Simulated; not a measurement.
# RbLuSe₂: infrared lines

RbLuSe₂, trigonal, space group R3̄m (No. 166), with a = 4.092 Å and c = 23.539 Å. Zone-centre modes computed with PBEsol by linear response (a plane-wave cutoff of 420 eV and 9 × 9 × 9 k-points), at the computed lattice constants. Each line is drawn with a width of 6 cm⁻¹, chosen for the plot; the lines are those of transverse modes, and the longitudinal ones of polar modes lie higher.

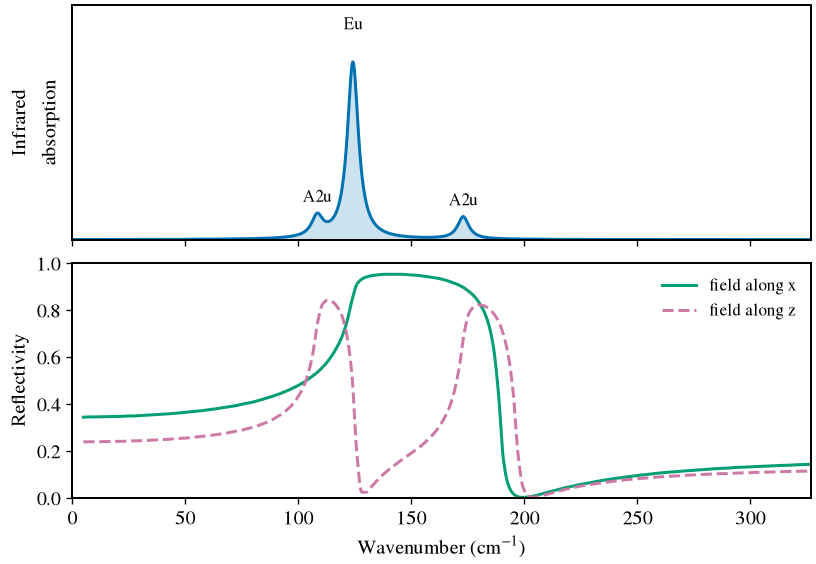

**At which wavenumber is the strongest infrared line?** 124.2 cm⁻¹.

**How many lines does the infrared spectrum show, counting those above 3 % of the strongest?** Three, although there are 9 optical modes at the zone centre.

| frequency (cm⁻¹) | modes | symmetry | infrared (strongest = 100) |
| --- | --- | --- | --- |
| 68.1 | 2 | Eu | 0 |
| 108.4 | 1 | A2u | 12 |
| 124.2 | 2 | Eu | 100 |
| 129.9 | 2 | Eg | 0 |
| 167.3 | 1 | A1g | 0 |
| 173.0 | 1 | A2u | 13 |

With the field along x more than 80 % of the light is reflected from about 125 to 180 cm⁻¹: the reststrahlen band. The reflectivity treats each mode as an oscillator whose damping is assumed to be 2 % of its frequency.

Measured cost: 13 min on 2 threads of Intel Xeon 6975P-C (Granite Rapids), shared host (DFPT phonons, PBEsol, RbLuSe2, 4 atoms, k-mesh 9×9×9, cutoff 420 eV).
